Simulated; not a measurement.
# Al2O3: debugging inputs

Aim, for Al2O3: alter the input in ways that users do by mistake, and trace each outcome to its cause.

Computed with an electronic-structure code (DFT PBE, scalar-relativistic, plane waves, PAW for the base; runs at other levels say so in their headings and inputs, unless a step's input says otherwise).

1 further run of the same task is left out (set aside as unsound or not needed).

**1. The system as given**

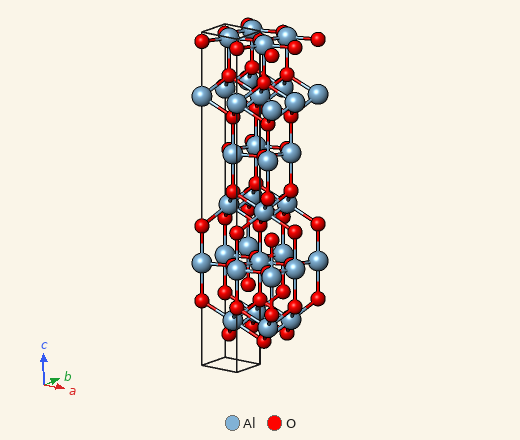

The starting structure, seen slightly off an axis (aluminium light blue, oxygen red). 2×2×1 cells are drawn. The cell drawn here is the conventional one.

Coordinates:

```xyz
5
Lattice="1.5008 0.8665 5.7667 -1.5008 0.8665 5.7667 0.0000 -1.7330 5.7667" Properties=species:S:1:pos:R:3 pbc="T T T"
Al    0.0000    0.0000   13.9623
Al    0.0000    0.0000    5.3066
O     0.0000    0.0000   16.8128
O     0.0000    0.0000    7.2293
O     0.0000    0.0000    3.3475
```

Source of the structure: the Materials Project (structure only). It is taken as it stands there.

**2. The base input**

Contents of input.yaml:

```yaml
crystal:
  lattice:
    - [1.500843248, 0.8665122532, 5.76671378]
    - [-1.500843248, 0.8665122532, 5.76671378]
    - [0.0, -1.7330245065, 5.76671378]
  atoms:
    - { symbol: Al, position: [0.80706128, 0.80706128, 0.80706128] }
    - { symbol: Al, position: [0.30673961, 0.30673961, 0.30673961] }
    - { symbol: O, position: [0.97182741, 0.97182741, 0.97182741] }
    - { symbol: O, position: [0.41787587, 0.41787587, 0.41787587] }
    - { symbol: O, position: [0.19349481, 0.19349481, 0.19349481] }
basis:
  ecutwfc: 420
kpoints:
  mp_grid: { grid: [12, 12, 12] }
hamiltonian:
  xc: pbe
scf:
  occupations: { method: gaussian, width: 0.02 }
output:
  forces: true
  stress: true
  eigenvalues: true
  populations: true
  write_density: true
  write_potential: true
  elf: true
  volumetric_format: npy
```

Its results, from an earlier run: -556.8627 eV/atom at zero smearing, pressure 7.67 GPa, largest force 0.078 eV/Å, gap on the mesh 4.30 eV, in 6 SCF cycles and 15 s.

Besides its fault, a trial may differ from the base in small things (no populations, a cap on cycles, a coarser mesh, a wider smearing) that keep it short.

**3. Trial 1**

Contents of input.yaml:

```yaml
crystal:
  lattice:
    - [1.500843248, 0.8665122532, 5.76671378]
    - [-1.500843248, 0.8665122532, 5.76671378]
    - [0.0, -1.7330245065, 5.76671378]
  atoms:
    - { symbol: Al, position: [0.80706128, 0.80706128, 0.80706128] }
    - { symbol: Al, position: [0.19349481, 0.19349481, 0.19349481] }
    - { symbol: O, position: [0.97182741, 0.97182741, 0.97182741] }
    - { symbol: O, position: [0.41787587, 0.41787587, 0.41787587] }
    - { symbol: O, position: [0.30673961, 0.30673961, 0.30673961] }
basis:
  ecutwfc: 420
kpoints:
  mp_grid: { grid: [12, 12, 12] }
hamiltonian:
  xc: pbe
scf:
  occupations: { method: gaussian, width: 0.1 }
  max_iter: 51
output:
  forces: true
  stress: true
  eigenvalues: true
```

Started as:

```console
$ dft run input.yaml --threads 1 --pin off --max-ram 2560MiB --backend cpu --events-out ev --progress --plain --runs-dir out
```

The log of the run:

```text
Warning: RAYON_NUM_THREADS=1 ignored (pool sized by the plan → 1); use --threads N
basis.fft_grid_basis auto: the FFT boxes are laid along the combinations [[1, 0, -1], [0, 1, -1], [0, 0, 1]] of the cell's own vectors, 3.002, 3.002 and 6.021 Å long. The dense box has 24×24×45 points. Along the cell's own vectors, as sized, it would have 45×45×45, 3.52 times as many. Of the 6 symmetry operations that the crystal satisfies within crystal.symmetry.tolerance (time reversal apart; of a slab, those that keep its plane) the dense box along the cell's own vectors carries 6, and the one as laid loses 4 of those. basis.fft_grid_basis: typed keeps the cell's own vectors: state it where this run's energies or levels are differenced outside the engine with another run's, or held beside a run that keeps those vectors.
Engine: dft, x86_64-unknown-linux-gnu
Pseudopotentials: kind: paw
Pseudopotential: Al, paw, valence charge 3, recommended cutoff 420 eV (normal), Al.paw
Pseudopotential: O, paw, valence charge 6, recommended cutoff 420 eV (normal), O.paw
Functional definition: PBE
  parameter kappa = 0.804
  parameter beta = 0.06672455060314922
  exchange = pbe_x(kappa = kappa, mu = beta*pi^2/3)
  correlation = pbe_c(beta = beta)
Crystal: 5 atoms, lattice volume = 44.998 Å³
Basis set: ecut = 420 eV, 841 PW (Γ), FFT grids on a1−a3, a2−a3, a3, exchange–correlation on 48×48×90 points (8 copies of the dense FFT grid, shifted against one another)
Bands: 17, of which v1, the nominal top of the filled ones, is band 12 counted from 1 (11 counted from 0)
Symmetry: 6 space group operations
Space group: R3m (ITA 160), of the structure as read, at distance tolerance 3.6e-5 Å
k-points: 189 of 1728 (time reversal used)
Non-local potential: Al, projectors of the file, l = 0: 2, l = 1: 2, l = 2: 1
Non-local potential: O, projectors of the file, l = 0: 2, l = 1: 2, l = 2: 1
PAW form: soft (Blöchl's): semilocal exchange-correlation on the pseudo side does not see the compensation charge
PAW one-centre angular grid: Al, 110 points (default); XC on 64 Gauss nodes
PAW one-centre angular grid: O, 110 points (default); XC on 64 Gauss nodes
Initial density: superposition of atomic densities (neutral atoms: chi_scale 0, normalization atom), corrected by the library's trained network
Initial wavefunctions: pseudopotential atomic-orbital guess
Functional: x = pbe(κ = 0.804, μ = 0.2195149727645171), c = pbe(β = 0.06672455060314922)
SCF iter   1: F=—  HF=-2761.139744 eV  |F-HF|=—  |Δ(HF+E_count)|=         —  Δρ=1.85e-2  dr2=2.94e-1  ethr=1.77e-3  ⟨swp⟩=6.9  Hψ=19954  notcnv=0
preconditioner: auto → Kerker (q_TF=auto, 2.457 Å⁻¹)  [metal: Δε(μ)=0.002 eV  Ē_g=11.881 eV  σ=0.100 eV  W_gap=0.01  n_scr=10 (ndim 8)  ℏωp=27.1 eV  f_vac=0.001  D(μ)=4.04/eV (n_scr^D=42)]
SCF iter   2: F=—  HF=-2761.122615 eV  |F-HF|=—  |Δ(HF+E_count)|=   1.71e-2  Δρ=8.81e-3  dr2=6.21e-2  ethr=1.22e-3  ⟨swp⟩=1.0  Hψ=4725  notcnv=0
SCF iter   3: F=—  HF=-2761.116099 eV  |F-HF|=—  |Δ(HF+E_count)|=   6.52e-3  Δρ=2.07e-3  dr2=3.99e-3  ethr=2.59e-4  ⟨swp⟩=1.0  Hψ=3111  notcnv=0
SCF iter   4: F=—  HF=-2761.115442 eV  |F-HF|=—  |Δ(HF+E_count)|=   6.58e-4  Δρ=4.97e-4  dr2=2.43e-4  ethr=1.66e-5  ⟨swp⟩=1.9  Hψ=4005  notcnv=0
SCF iter   5: F=—  HF=-2761.115414 eV  |F-HF|=—  |Δ(HF+E_count)|=   2.73e-5  Δρ=1.61e-4  dr2=2.31e-5  ethr=1.01e-6  ⟨swp⟩=2.3  Hψ=4743  notcnv=0
SCF iter   6: F=—  HF=-2761.115229 eV  |F-HF|=—  |Δ(HF+E_count)|=   1.86e-4  Δρ=5.96e-5  dr2=4.62e-6  ethr=9.63e-8  ⟨swp⟩=2.6  Hψ=5551  notcnv=0
SCF iter   7: F=—  HF=-2761.115228 eV  |F-HF|=—  |Δ(HF+E_count)|=   3.62e-7  Δρ=1.62e-5  dr2=3.04e-7  ethr=1.93e-8  ⟨swp⟩=2.1  Hψ=4798  notcnv=0
SCF iter   8: F=-2761.115228 eV  HF=-2761.115228 eV  |F-HF|=9.32e-10  |Δ(HF+E_count)|=   3.80e-8  Δρ=4.62e-6  dr2=1.36e-8  ethr=4.17e-10  ⟨swp⟩=8.3  Hψ=15280  notcnv=0
SCF 1 converged in 8 iterations: F = -2761.115228 eV  dr2 = 1.36e-8
SCF converged after 8 iterations
Free energy (F): -2761.115228 eV
Harris-Foulkes:  -2761.115228 eV  (|F-HF|=9.32e-10)
Internal energy: -2761.092510 eV  (E = F + TS)
E sigma→0 (E₀):  -2761.103869 eV
Entropy (-TS):   -0.022718 eV (-4.544 meV/atom)
Fermi energy:    9.890085 eV
--- Per-component energies (eV) ---
  E_band       = 31.567106
  E_kinetic    = 584.759236
  E_local      = -1173.958874  (includes V_loc(G=0)·N_el)
  E_nonlocal   = 174.747152
  E_hartree    = 452.917215
  E_xc         = -305.888212
  E_vxc        = -346.653234  (∫ρ·V_xc dr)
  E_paw        = -1408.586812  (= ΣΔE_a)
  E_vpaw       = -113.169256  (= ΣTr[D̂ρ^β])
  E_aug_tail   = 0.006863  (compensation charges beyond the density's cutoff)
  E_ewald      = -1085.089079
  E_smearing   = -0.022718  (= −TS)
  E_closure    = 0.000000  (closes the sum)
  Σ components = -2761.115228   (vs F -2761.115228, Δ=0.00e0)
--- Forces (eV/Å), atoms counted from 1 ---
  atom   1  Al     0.00000000     0.00000000   -16.00379050
  atom   2  Al     0.00000000    -0.00000000    15.74466645
  atom   3  O      0.00000000    -0.00000000     0.71554475
  atom   4  O     -0.00000000    -0.00000000     3.92757905
  atom   5  O     -0.00000000     0.00000000    -4.38380858
  max |Σ_I F_I| component: 1.91e-4 eV/Å
--- Stress (GPa, compression-positive) ---
       88.699824       0.000000       0.000000
        0.000000      88.699824       0.000000
       -0.000000       0.000000      88.576488
  P = ⅓ Tr σ = 88.6587 GPa (886.587 kbar)
--- Band table (eV; the first three rows and the last of 189) ---
  k-point 0: bands = ["-13.4865", "-10.2603", "-3.8171", "-1.5900", "3.2125", "3.2125", "3.9846", "6.0192", "6.0192", "6.0984", "9.4878", "9.9168", "9.9168", "12.0422", "14.9564", "14.9564", "17.0659"]
  k-point 1: bands = ["-13.3939", "-10.2053", "-4.1342", "-1.4725", "3.0951", "3.4362", "3.9256", "5.7902", "5.9561", "6.1785", "9.4153", "9.8777", "10.1118", "12.1657", "14.2523", "14.6495", "17.0399"]
  k-point 2: bands = ["-13.1209", "-10.0511", "-4.9424", "-1.1224", "2.8016", "3.6067", "3.9968", "5.3819", "5.7897", "6.3597", "9.1815", "9.8425", "10.6234", "11.9807", "13.3128", "14.0867", "16.7476"]
  k-point 188: bands = ["-13.4546", "-10.3641", "-3.8082", "-0.5427", "1.4998", "3.2131", "3.2131", "6.0132", "6.0132", "8.5384", "9.5814", "9.9336", "9.9336", "10.9391", "14.9767", "14.9767", "17.4591"]
```

Wall time 11 s (1 thread of Intel Xeon at 2.70GHz, shared host); peak memory 0.45 GiB.

**Diagnosis.** The run finishes without an error. The fault is two atoms' positions swapped. Two unlike atoms sit on each other's sites. It gives an energy at zero smearing 4.64 eV per atom above the sound run's, a pressure of 88.7 GPa against 7.7, a largest force of 16.00 eV/Å against 0.08 and no gap against 4.30 eV. Remedy: the atoms on their own sites.

**4. Trial 2: the input is changed**

Edit input.yaml of step 2 so:

```diff
@@ -10,3 +10,2 @@
     - { symbol: O, position: [0.41787587, 0.41787587, 0.41787587] }
-    - { symbol: O, position: [0.19349481, 0.19349481, 0.19349481] }
 basis:
@@ -18,3 +17,3 @@
 scf:
-  occupations: { method: gaussian, width: 0.02 }
+  occupations: { method: fixed }
 output:
@@ -23,6 +22 @@
   eigenvalues: true
-  populations: true
-  write_density: true
-  write_potential: true
-  elf: true
-  volumetric_format: npy
```

Started as:

```console
$ dft run input.yaml --threads 1 --pin off --max-ram 2560MiB --backend cpu --events-out ev --progress --plain --runs-dir out
```

The log of the run:

```text
Warning: RAYON_NUM_THREADS=1 ignored (pool sized by the plan → 1); use --threads N
basis.fft_grid_basis auto: the FFT boxes are laid along the combinations [[1, 0, -1], [0, 1, -1], [0, 0, 1]] of the cell's own vectors, 3.002, 3.002 and 6.021 Å long. The dense box has 24×24×45 points. Along the cell's own vectors, as sized, it would have 45×45×45, 3.52 times as many. Of the 6 symmetry operations that the crystal satisfies within crystal.symmetry.tolerance (time reversal apart; of a slab, those that keep its plane) the dense box along the cell's own vectors carries 6, and the one as laid loses 4 of those. basis.fft_grid_basis: typed keeps the cell's own vectors: state it where this run's energies or levels are differenced outside the engine with another run's, or held beside a run that keeps those vectors.
Engine: dft, x86_64-unknown-linux-gnu
Pseudopotentials: kind: paw
Pseudopotential: Al, paw, valence charge 3, recommended cutoff 420 eV (normal), Al.paw
Pseudopotential: O, paw, valence charge 6, recommended cutoff 420 eV (normal), O.paw
Functional definition: PBE
  parameter kappa = 0.804
  parameter beta = 0.06672455060314922
  exchange = pbe_x(kappa = kappa, mu = beta*pi^2/3)
  correlation = pbe_c(beta = beta)
Crystal: 4 atoms, lattice volume = 44.998 Å³
Basis set: ecut = 420 eV, 841 PW (Γ), FFT grids on a1−a3, a2−a3, a3, exchange–correlation on 48×48×90 points (8 copies of the dense FFT grid, shifted against one another)
Bands: 13, of which v1, the nominal top of the filled ones, is band 9 counted from 1 (8 counted from 0)
Symmetry: 6 space group operations
Space group: R3m (ITA 160), of the structure as read, at distance tolerance 3.6e-5 Å
k-points: 189 of 1728 (time reversal used)
Non-local potential: Al, projectors of the file, l = 0: 2, l = 1: 2, l = 2: 1
Non-local potential: O, projectors of the file, l = 0: 2, l = 1: 2, l = 2: 1
PAW form: soft (Blöchl's): semilocal exchange-correlation on the pseudo side does not see the compensation charge
PAW one-centre angular grid: Al, 110 points (default); XC on 64 Gauss nodes
PAW one-centre angular grid: O, 110 points (default); XC on 64 Gauss nodes
Initial density: superposition of atomic densities (neutral atoms: chi_scale 0, normalization atom), corrected by the library's trained network
Initial wavefunctions: pseudopotential atomic-orbital guess
Functional: x = pbe(κ = 0.804, μ = 0.2195149727645171), c = pbe(β = 0.06672455060314922)
SCF iter   1: F=—  HF=-2212.873538 eV  |F-HF|=—  |Δ(HF+E_count)|=         —  Δρ=7.74e-3  dr2=2.97e-2  ethr=1.77e-3  ⟨swp⟩=5.0  Hψ=13205  notcnv=0  defer=368
preconditioner: auto → none  [insulator: Δε(μ)=0.076 eV  Ē_g=14.269 eV  n_scr=4 (ndim 8)  ℏωp=23.5 eV  f_vac=0.000  ε∞_Penn≈3.7]
SCF iter   2: F=—  HF=-2212.869701 eV  |F-HF|=—  |Δ(HF+E_count)|=   3.84e-3  Δρ=4.23e-3  dr2=7.74e-3  ethr=1.65e-4  ⟨swp⟩=3.0  Hψ=5918  notcnv=0  defer=378
SCF iter   3: F=—  HF=-2212.868332 eV  |F-HF|=—  |Δ(HF+E_count)|=   1.37e-3  Δρ=1.67e-3  dr2=1.03e-3  ethr=4.30e-5  ⟨swp⟩=2.2  Hψ=4075  notcnv=0  defer=378
SCF iter   4: F=—  HF=-2212.868511 eV  |F-HF|=—  |Δ(HF+E_count)|=   1.79e-4  Δρ=5.68e-4  dr2=1.22e-4  ethr=5.74e-6  ⟨swp⟩=3.0  Hψ=4117  notcnv=0  defer=378
SCF iter   5: F=—  HF=-2212.868528 eV  |F-HF|=—  |Δ(HF+E_count)|=   1.71e-5  Δρ=1.66e-4  dr2=1.08e-5  ethr=6.79e-7  ⟨swp⟩=2.7  Hψ=3979  notcnv=0  defer=62
SCF iter   6: F=—  HF=-2212.868458 eV  |F-HF|=—  |Δ(HF+E_count)|=   7.05e-5  Δρ=5.72e-5  dr2=1.18e-6  ethr=6.02e-8  ⟨swp⟩=2.3  Hψ=3600  notcnv=0
SCF iter   7: F=-2212.868459 eV  HF=-2212.868459 eV  |F-HF|=6.51e-8  |Δ(HF+E_count)|=   7.83e-7  Δρ=1.34e-5  dr2=4.27e-8  ethr=5.56e-10  ⟨swp⟩=5.0  Hψ=14993  notcnv=0
SCF 1 converged in 7 iterations: F = -2212.868459 eV  dr2 = 4.27e-8
SCF converged after 7 iterations
Free energy (F): -2212.868459 eV
Harris-Foulkes:  -2212.868459 eV  (|F-HF|=6.51e-8)
Internal energy: -2212.868459 eV  (E = F + TS)
E sigma→0 (E₀):  -2212.868459 eV
Fermi energy:    9.944599 eV
--- Per-component energies (eV) ---
  E_band       = -10.668006
  E_kinetic    = 408.039125
  E_local      = -937.909679  (includes V_loc(G=0)·N_el)
  E_nonlocal   = 115.511551
  E_hartree    = 366.902603
  E_xc         = -229.597270
  E_vxc        = -249.719926  (∫ρ·V_xc dr)
  E_paw        = -1252.283175  (= ΣΔE_a)
  E_vpaw       = -80.399341  (= ΣTr[D̂ρ^β])
  E_aug_tail   = 0.005060  (compensation charges beyond the density's cutoff)
  E_ewald      = -683.536673
  E_smearing   = -0.000000  (= −TS)
  E_closure    = 0.000000  (closes the sum)
  Σ components = -2212.868459   (vs F -2212.868459, Δ=0.00e0)
--- Forces (eV/Å), atoms counted from 1 ---
  atom   1  Al     0.00000000    -0.00000000     0.83228199
  atom   2  Al     0.00000000     0.00000000    -0.49791797
  atom   3  O      0.00000000    -0.00000000     0.11196592
  atom   4  O     -0.00000000     0.00000000    -0.44626655
  max |Σ_I F_I| component: 6.34e-5 eV/Å
--- Stress (GPa, compression-positive) ---
        8.638830       0.000000       0.000000
        0.000000       8.638830       0.000000
        0.000000       0.000000       6.018957
  P = ⅓ Tr σ = 7.7655 GPa (77.655 kbar)
--- Band table (eV; the first three rows and the last of 189) ---
  k-point 0: bands = ["-13.7535", "-11.7775", "-0.2264", "1.8792", "1.8792", "3.4057", "4.3576", "4.3576", "5.5364", "11.5652", "12.3296", "17.7236", "18.1868"]
  k-point 1: bands = ["-13.6941", "-11.7409", "-0.1279", "1.5647", "1.8392", "3.3281", "4.0767", "4.3142", "5.9073", "11.6778", "12.5602", "17.3284", "17.9184"]
  k-point 2: bands = ["-13.5260", "-11.6402", "0.1255", "0.9080", "1.7332", "2.7354", "3.9523", "4.1984", "6.5444", "11.9730", "13.0333", "16.0337", "17.6345"]
  k-point 188: bands = ["-13.7303", "-11.8212", "0.6515", "1.5917", "1.8796", "1.8796", "4.3547", "4.3547", "7.4912", "9.5227", "13.6375", "16.6893", "18.4843"]
```

Wall time 13 s (1 thread of Intel Xeon at 2.70GHz, shared host); peak memory 0.43 GiB.

The change was an atom left out of the cell, with fixed occupations. The cell lacks one atom of the formula. The run converges, but on another system than the one meant.

[end of part 1 of 2]
